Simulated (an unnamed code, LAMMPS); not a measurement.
# Relaxing amorphous SiO2 (96 atoms)

Wanted: the relaxed structure of amorphous SiO2 (96 atoms) and its electronic structure.

Program: the unnamed code. Level of theory: Kohn-Sham DFT, PBE, PAW (set soft_2), plane waves. Results are calculated unless marked as measured.

**Experiments to compare with.** A silica glass plate was measured by high-energy x-ray diffraction at 20 K and the Si-O distance was taken from the first PDF peak (“Polyhedral units and network connectivity in calcium aluminosilicate glasses from high-energy x-ray diffraction”, 2000, arxiv:cond-mat/0007490): nearest Si–O distance 1.61 Å; number of O about Si 4. The nearest silicon-silicon distance in amorphous silica was obtained by fitting a symmetric peak to the measured radial distribution (as quoted in “New insights into the origin of the first sharp diffraction peak in amorphous silica from an analysis of chemical and radial ordering”, 2024, arxiv:2403.10632): nearest Si–Si distance 3.08 Å; nearest O–O distance 2.63 Å. The mean Si-O-Si angle was obtained by reanalysing earlier high-energy photon diffraction data in combination with published neutron diffraction data on silica glass (“Bond angle distribution in amorphous germania and silica”, 1996, arxiv:chem-ph/9603004): Si–O–Si angle 148.3 °.

## 1. The starting structure

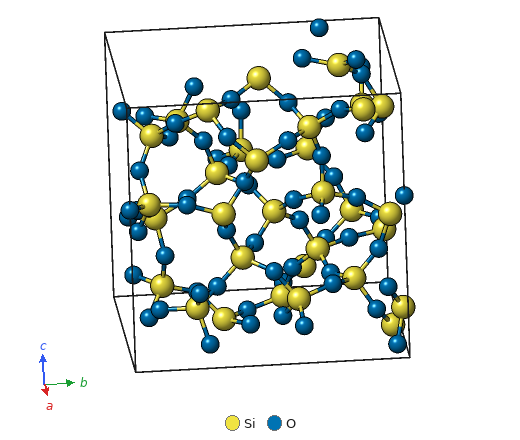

Start, viewed slightly off an axis; silicon yellow, oxygen blue. Bonds to atoms that aren't drawn are left out. Some periodic images of atoms are drawn too.

The cell holds 96 atoms: 32 Si and 64 O. Cell: a = 11.499 Å, b = 11.499 Å, c = 11.499 Å, α = 90.0°, β = 90.0°, γ = 90.0°. 96 atoms (32 Si, 64 O) placed at random at 2.1 g/cm³, melted at 5000 K for 10 ps at fixed volume with the Vashishta potential (Vashishta, Kalia, Rino and Ebbsjo, Phys. Rev. B 41, 12197 (1990)). Quenched from 5000 K to 300 K at 50 K/ps and fixed volume, held 5 ps, then minimised at fixed cell. The density is one point of a scan and needn't be that of the real material.

Limits known from the start: The quench rate of 50 K/ps far exceeds what a furnace or splat quench reaches, so expect more defects and frozen-in strain than in a real sample. The starting topology of bonds comes from the classical model. Sampling is at Γ alone, for a cell whose shortest periodic width is 11 Å.

## 2. How the cell was made

A classical potential supplies the starting structure, since it reaches far longer times than DFT.

This step: classical MD, Vashishta potential (Vashishta, Kalia, Rino and Ebbsjo, Phys. Rev. B 41, 12197 (1990)) (LAMMPS 22 Jul 2025 - Update 4).

in.lmp reads:

```
# melt-quench of Si32O64
units metal
atom_style atomic
boundary p p p
region box block 0 11.4986 0 11.4986 0 11.4986
create_box 2 box
mass 1 28.0850   # Si
mass 2 15.9990   # O
create_atoms 1 random 32 4103 NULL overlap 1.4 maxtry 2000
create_atoms 2 random 64 4110 NULL overlap 1.4 maxtry 2000
pair_style vashishta/table 100000 0.2
pair_coeff * * SiO.1990.vashishta Si O
neigh_modify delay 0 every 1 check yes
thermo_style custom step time temp pe press density
thermo_modify norm yes
timestep 0.001
thermo 100
min_style cg
minimize 1e-4 1e-4 200 2000
reset_timestep 0
velocity all create 5000 4104 mom yes dist gaussian
fix lim all nve/limit 0.05
fix lan all langevin 5000 5000 0.1 4105 zero yes
thermo 500
run 1000 post no
unfix lim
unfix lan
thermo 1666
fix md all nvt temp 5000 5000 0.1
run 10000 post no
unfix md
thermo 9400
fix md all nvt temp 5000 300 0.1
run 94000 post no
unfix md
thermo 2500
fix md all nvt temp 300 300 0.1
run 5000 post no
unfix md
thermo 100
min_style cg
minimize 0 1e-3 2000 20000
write_dump all custom glass.dump id type xs ys zs modify sort id
```

The run is started by

```
$ lmp -in in.lmp -log none -nocite
```

Numbers of over 12 decimals in the logs are rounded to 6 here.

Output:

```text
LAMMPS (22 Jul 2025 - Update 4)
Created orthogonal box = (0 0 0) to (11.4986 11.4986 11.4986)
Created 32 atoms
Created 64 atoms
   Step          Time           Temp          PotEng         Press         Density
         0   0              0              6.0771078      1737371.7      2.0999828
       100   0.1            0             -8.5771769     -64486.389      2.0999828
       131   0.131          0             -8.6761244     -51664.286      2.0999828
Minimization stats:
  Stopping criterion = energy tolerance
  Energy initial, next-to-last, final =
      6.07710783176862  -8.67526912256708  -8.67612437855361
  Force two-norm initial, final = 864.42503 2.5901229
  Iterations, force evaluations = 131 199
   Step          Time           Temp          PotEng         Press         Density
         0   0              5000          -8.6761244     -8528.0305      2.0999828
[... 10 lines left out ...]
[... 2 lines left out ...]
   Step          Time           Temp          PotEng         Press         Density
[... 12 lines left out ...]
   Step          Time           Temp          PotEng         Press         Density
[... 2 lines left out ...]
    110000   110            298.14419     -8.9091411     -35737.235      2.0999828
   Step          Time           Temp          PotEng         Press         Density
    110000   110            298.14419     -8.9091411     -35737.235      2.0999828
    110100   110.1          298.14419     -8.9536123     -41475.359      2.0999828
    110146   110.146        298.14419     -8.9536128     -41430.942      2.0999828
Minimization stats:
  Stopping criterion = force tolerance
  Energy initial, next-to-last, final =
     -8.90914113712238  -8.95361279222745  -8.95361279095672
  Force two-norm initial, final = 18.604342 0.0009743883
  Iterations, force evaluations = 146 292
```

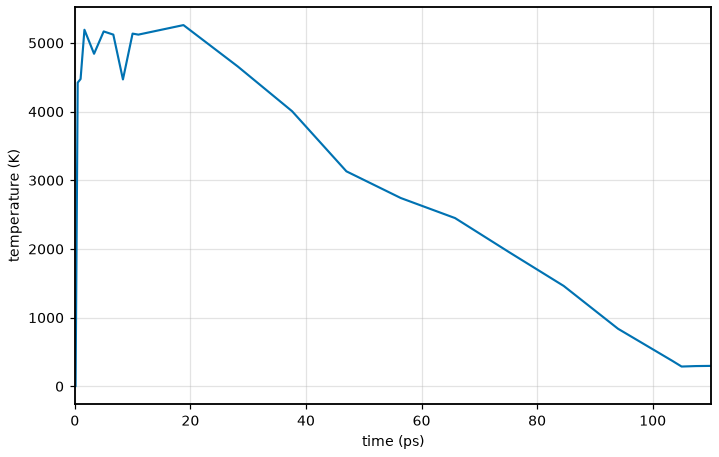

Temperature against time.

## 3. Single point at the start

The forces at the start show how far the geometry lies from a minimum of this functional.

input.yaml reads:

```yaml
crystal:
  lattice:
    - [11.4986, 0.0, 0.0]
    - [0.0, 11.4986, 0.0]
    - [0.0, 0.0, 11.4986]
  atoms:
    - { symbol: Si, position: [0.95802, 0.47016, 0.76363] }
    - { symbol: Si, position: [0.3917, 0.8209, 0.94294] }
    - { symbol: Si, position: [0.44594, 0.36803, 0.02297] }
    - { symbol: Si, position: [0.46993, 0.14468, 0.16787] }
    - { symbol: Si, position: [0.89693, 0.3473, 0.54925] }
    - { symbol: Si, position: [0.07204, 0.6923, 0.09796] }
    - { symbol: Si, position: [0.7067, 0.10865, 0.80495] }
    - { symbol: Si, position: [0.3904, 0.36388, 0.5598] }
    - { symbol: Si, position: [0.31519, 0.59285, 0.06018] }
    - { symbol: Si, position: [0.68138, 0.50716, 0.99357] }
    - { symbol: Si, position: [0.31868, 0.97033, 0.29298] }
    - { symbol: Si, position: [0.75049, 0.4216, 0.33925] }
    - { symbol: Si, position: [0.45708, 0.22142, 0.78368] }
    - { symbol: Si, position: [0.8625, 0.24252, 0.1913] }
    - { symbol: Si, position: [0.68501, 0.96801, 0.45512] }
    - { symbol: Si, position: [0.32148, 0.9783, 0.75694] }
    - { symbol: Si, position: [0.74961, 0.72245, 0.56821] }
    - { symbol: Si, position: [0.06349, 0.92316, 0.69282] }
    - { symbol: Si, position: [0.79755, 0.67747, 0.83264] }
    - { symbol: Si, position: [0.8818, 0.99028, 0.15766] }
    - { symbol: Si, position: [0.02444, 0.72272, 0.52829] }
    - { symbol: Si, position: [0.8338, 0.61508, 0.19646] }
    - { symbol: Si, position: [0.95708, 0.86502, 0.93437] }
    - { symbol: Si, position: [0.12437, 0.47253, 0.56496] }
    - { symbol: Si, position: [0.8686, 0.0794, 0.59134] }
    - { symbol: Si, position: [0.68215, 0.82964, 0.21943] }
    - { symbol: Si, position: [0.4758, 0.12802, 0.42604] }
    - { symbol: Si, position: [0.55719, 0.55568, 0.45181] }
    - { symbol: Si, position: [0.44401, 0.71702, 0.26893] }
    - { symbol: Si, position: [0.85412, 0.30577, 0.93229] }
    - { symbol: Si, position: [0.60865, 0.97036, 0.01402] }
    - { symbol: Si, position: [0.07342, 0.87244, 0.30048] }
    - { symbol: O, position: [0.08442, 0.48121, 0.70158] }
    - { symbol: O, position: [0.66579, 0.00591, 0.8921] }
    - { symbol: O, position: [0.36455, 0.04947, 0.18371] }
    - { symbol: O, position: [0.4182, 0.90582, 0.68874] }
    - { symbol: O, position: [0.95557, 0.36644, 0.8572] }
    - { symbol: O, position: [0.17929, 0.96412, 0.29743] }
    - { symbol: O, position: [0.34026, 0.46039, 0.0216] }
    - { symbol: O, position: [0.52469, 0.15504, 0.29631] }
    - { symbol: O, position: [0.77647, 0.05521, 0.69566] }
    - { symbol: O, position: [0.90801, 0.58987, 0.81776] }
    - { symbol: O, position: [0.9289, 0.96158, 0.03298] }
    - { symbol: O, position: [0.00784, 0.9287, 0.82144] }
    - { symbol: O, position: [0.25521, 0.41603, 0.54659] }
    - { symbol: O, position: [0.698, 0.90617, 0.10256] }
    - { symbol: O, position: [0.43395, 0.27458, 0.12815] }
    - { symbol: O, position: [0.5051, 0.87662, 0.99282] }
    - { symbol: O, position: [0.95476, 0.62289, 0.12797] }
    - { symbol: O, position: [0.19521, 0.97364, 0.6945] }
    - { symbol: O, position: [0.57904, 0.05593, 0.4896] }
    - { symbol: O, position: [0.37034, 0.03652, 0.40523] }
    - { symbol: O, position: [0.42462, 0.25031, 0.47869] }
    - { symbol: O, position: [0.84308, 0.78799, 0.90665] }
    - { symbol: O, position: [0.75966, 0.32512, 0.23834] }
    - { symbol: O, position: [0.87077, 0.43006, 0.6608] }
    - { symbol: O, position: [0.05862, 0.81219, 0.42536] }
    - { symbol: O, position: [0.36164, 0.6903, 0.967] }
    - { symbol: O, position: [0.89943, 0.28176, 0.06169] }
    - { symbol: O, position: [0.69798, 0.84749, 0.52782] }
    - { symbol: O, position: [0.36913, 0.1097, 0.78301] }
    - { symbol: O, position: [0.41216, 0.31694, 0.69052] }
    - { symbol: O, position: [0.88358, 0.70115, 0.5239] }
    - { symbol: O, position: [0.55654, 0.45546, 0.02968] }
    - { symbol: O, position: [0.37064, 0.83805, 0.28349] }
    - { symbol: O, position: [0.45377, 0.28685, 0.90856] }
    - { symbol: O, position: [0.75041, 0.39917, 0.93896] }
    - { symbol: O, position: [0.55872, 0.0866, 0.07539] }
    - { symbol: O, position: [0.97174, 0.24589, 0.27589] }
    - { symbol: O, position: [0.90351, 0.21461, 0.59326] }
    - { symbol: O, position: [0.0245, 0.39067, 0.50762] }
    - { symbol: O, position: [0.83592, 0.52832, 0.30525] }
    - { symbol: O, position: [0.37529, 0.62799, 0.18346] }
    - { symbol: O, position: [0.79963, 0.18977, 0.87431] }
    - { symbol: O, position: [0.75314, 0.7211, 0.70816] }
    - { symbol: O, position: [0.79143, 0.74382, 0.23407] }
    - { symbol: O, position: [0.80272, 0.04109, 0.47392] }
    - { symbol: O, position: [0.05213, 0.77784, 0.98897] }
    [... 12 atom lines left out ...]
    - { symbol: O, position: [0.30885, 0.90777, 0.88032] }
    - { symbol: O, position: [0.47512, 0.65272, 0.3901] }
    - { symbol: O, position: [0.66933, 0.92349, 0.3223] }
    - { symbol: O, position: [0.05666, 0.78935, 0.64841] }
    - { symbol: O, position: [0.1055, 0.77183, 0.20798] }
    - { symbol: O, position: [0.82064, 0.10901, 0.17966] }
kpoints:
  mp_grid: { grid: [1, 1, 1] }
hamiltonian:
  xc: pbe
scf:
  occupations: { method: fermi_dirac, width: 0.025 }
output:
  forces: true
```

The run is started by

```
$ dft run input.yaml --threads 4 --pin off --max-ram 8192MiB --backend cpu --events-out ev --progress --plain --runs-dir out
```

Output:

```text
Engine: dft, x86_64-unknown-linux-gnu
Pseudopotentials: kind: paw
Pseudopotential: Si, paw, valence charge 4, recommended cutoff 420 eV (normal), Si.paw
Pseudopotential: O, paw, valence charge 6, recommended cutoff 420 eV (normal), O.paw
[... 5 lines on functional and potentials left out ...]
Crystal: 96 atoms, lattice volume = 1520.320 Å³
Basis set: ecut = 420 eV, 29711 PW (Γ), exchange–correlation on 160×160×160 points (8 copies of the dense FFT grid, shifted against one another)
Bands: 352, of which v1, the nominal top of the filled ones, is band 256 counted from 1 (255 counted from 0)
Symmetry: 1 space group operations
Space group: P1 (ITA 1), of the structure as read, at distance tolerance 1.1e-4 Å
k-points: 1
[... 5 lines on functional and potentials left out ...]
Initial density: superposition of atomic densities (neutral atoms: chi_scale 0, normalization atom), corrected by the library's trained network
Initial wavefunctions: pseudopotential atomic-orbital guess
Functional: x = pbe(κ = 0.804, μ = 0.219515), c = pbe(β = 0.066725)
SCF iter   1: F=—  HF=-56757.023266 eV  |F-HF|=—  |Δ(HF+E_count)|=         —  Δρ=5.83e-3  dr2=1.14e0  ethr=1.77e-3  ⟨swp⟩=6.0  Hψ=1701  notcnv=0  defer=73
preconditioner: auto → Resta (q_TF=auto, 2.276 Å⁻¹)  ε∞=2.8  [insulator: Δε(μ)=2.052 eV  Ē_g=16.281 eV  σ=0.025 eV  W_gap=1.00  n_scr=304 (ndim 8)  ℏωp=21.5 eV  f_vac=0.270  D(μ)=0.00/eV (n_scr^D=0)  ε∞_Penn≈2.8  vacuum switching on, ρ_ref=1.9e-2 e/Å³]
SCF iter   2: F=—  HF=-56756.768317 eV  |F-HF|=—  |Δ(HF+E_count)|=   2.55e-1  Δρ=5.02e-3  dr2=2.88e-1  ethr=2.22e-4  ⟨swp⟩=3.0  Hψ=611  notcnv=0  defer=92
SCF iter   3: F=—  HF=-56756.715502 eV  |F-HF|=—  |Δ(HF+E_count)|=   5.28e-2  Δρ=1.33e-3  dr2=6.88e-2  ethr=5.62e-5  ⟨swp⟩=3.0  Hψ=552  notcnv=0  defer=36
automatic band count: iteration 3 solves 297 bands in place of 352: the levels show a gap, and the empty bands left out lie too high to hold charge; the band table lists the bands solved (type scf.n_extra_bands for more)
SCF iter   4: F=—  HF=-56756.699295 eV  |F-HF|=—  |Δ(HF+E_count)|=   1.62e-2  Δρ=9.68e-4  dr2=1.38e-2  ethr=1.34e-5  ⟨swp⟩=3.0  Hψ=464  notcnv=0  defer=36
SCF iter   5: F=—  HF=-56756.697489 eV  |F-HF|=—  |Δ(HF+E_count)|=   1.81e-3  Δρ=5.06e-4  dr2=4.44e-3  ethr=2.69e-6  ⟨swp⟩=3.0  Hψ=560  notcnv=0  defer=32
SCF iter   6: F=—  HF=-56756.697281 eV  |F-HF|=—  |Δ(HF+E_count)|=   2.08e-4  Δρ=2.36e-4  dr2=1.07e-3  ethr=8.68e-7  ⟨swp⟩=3.0  Hψ=463  notcnv=0  defer=32
SCF iter   7: F=—  HF=-56756.697260 eV  |F-HF|=—  |Δ(HF+E_count)|=   2.14e-5  Δρ=1.31e-4  dr2=4.51e-4  ethr=2.08e-7  ⟨swp⟩=2.0  Hψ=459  notcnv=0  defer=32
SCF iter   8: F=—  HF=-56756.697201 eV  |F-HF|=—  |Δ(HF+E_count)|=   5.93e-5  Δρ=3.89e-5  dr2=3.06e-5  ethr=8.81e-8  ⟨swp⟩=2.0  Hψ=458  notcnv=0  defer=32
SCF iter   9: F=—  HF=-56756.696876 eV  |F-HF|=—  |Δ(HF+E_count)|=   3.25e-4  Δρ=7.65e-6  dr2=6.36e-7  ethr=5.98e-9  ⟨swp⟩=3.0  Hψ=463  notcnv=0  defer=32
SCF iter  10: F=-56756.696876 eV  HF=-56756.696876 eV  |F-HF|=2.70e-8  |Δ(HF+E_count)|=   1.22e-7  Δρ=2.66e-6  dr2=5.83e-8  ethr=1.95e-11  ⟨swp⟩=3.0  Hψ=1254  notcnv=0
SCF 1 converged in 10 iterations: F = -56756.696876 eV  dr2 = 5.83e-8
  greatest PAW one-centre occupation: 0.869 electrons in one spin orbital (limit 2), on the O atom at site 95 (counted from 0), in its partial waves of l = 0
SCF converged after 10 iterations
Free energy (F): -56756.696876 eV
Harris-Foulkes:  -56756.696876 eV  (|F-HF|=2.70e-8)
Internal energy: -56756.696874 eV  (E = F + TS)
E sigma→0 (E₀):  -56756.696875 eV
Entropy (-TS):   -0.000002 eV (-0.000 meV/atom)
Fermi energy:    4.042726 eV
--- Per-component energies (eV) ---
  E_band       = -3279.044226
  E_kinetic    = 12865.913807
  E_local      = -45529.614340  (includes V_loc(G=0)·N_el)
  E_nonlocal   = 3845.926236
  E_hartree    = 17782.639019
  E_xc         = -6529.027899
  E_vxc        = -7577.023398  (∫ρ·V_xc dr)
  E_paw        = -26598.751557  (= ΣΔE_a)
  E_vpaw       = -2449.697728  (= ΣTr[D̂ρ^β])
  E_aug_tail   = 0.165643  (compensation charges beyond the density's cutoff)
  E_ewald      = -12593.947782
  E_smearing   = -0.000002  (= −TS)
  E_closure    = -0.000000  (closes the sum)
  Σ components = -56756.696876   (vs F -56756.696876, Δ=0.00e0)
--- Forces (eV/Å), atoms counted from 1 ---
  atom   1  Si    -0.18822252    -0.31242029    -0.74069351
  atom   2  Si     0.02674178     0.92304248    -1.88431882
  atom   3  Si     0.69066903    -0.64832335    -0.79599432
  atom   4  Si    -0.51186295    -0.25427267     0.78950639
  atom   5  Si     0.67208256     0.15703335    -0.11811044
  atom   6  Si    -0.38123707     0.37816235     0.41272120
  atom   7  Si     0.16660799     1.09353294    -0.48378089
  atom   8  Si    -0.37358352    -0.08589950    -0.12170002
  atom   9  Si    -0.17812720    -0.77359881     1.26387981
  atom  10  Si     0.76124799    -0.59131302     0.09072916
  atom  11  Si     0.83327891     0.29686418     0.23487035
  atom  12  Si     0.55141233    -0.68221073    -0.28881894
  atom  13  Si    -0.46332558    -0.65765288     0.16443808
  atom  14  Si     4.44694191     1.96024073     2.80237657
[...]
atom  95  O      0.33955650    -0.02757095     0.14732674
  atom  96  O     -1.79719309    -2.50583311    -0.51538516
  max |Σ_I F_I| component: 2.49e-4 eV/Å
```

Elapsed: 7.9 s, on 4 threads of Intel Xeon 6975P-C (Granite Rapids), shared host; peak memory 1.8 GiB.

Reading the cycles: dr2 is the Hartree energy of the density residual (eV), the measure of convergence; HF is the Harris–Foulkes estimate of the energy, which meets the free energy F at convergence.

Read from the output:

```yaml
free_energy: -56756.6969 eV
free_energy_per_atom: -591.2156 eV/atom
scf_cycles: 10
r_m_s_force_component: 0.7291 eV/Å
longest_force: 5.61 eV/Å
fermi_energy: 4.043 eV
```

The r.m.s. force component of 0.73 eV/Å sets the starting point.

Neighbours are counted within 2.02 Å (O-Si).

Length of the force by element and coordination:

```
element  coordination  atoms  mean length of the force (eV/Å)  spread  least   most
      O           all     64                            0.808   0.590  0.140   3.16
      O             1      2                            0.905  0.0742  0.831  0.979
      O             2     62                            0.804   0.599  0.140   3.16
     Si           all     32                             1.26    1.09  0.215   5.61
     Si             3      2                             1.70   0.399   1.30   2.10
     Si             4     30                             1.24    1.11  0.215   5.61
```

[end of part 1 of 4]

[Logs are printed without paths, hosts, clocks, repeated set-up lines and the standing remarks that a program may print on its own settings, such as how far it seeks lower states.]

[Hosts, paths, dates, database ids (printed as entryN), source tags and the programs' standing remarks are cut or masked in the printed files.]
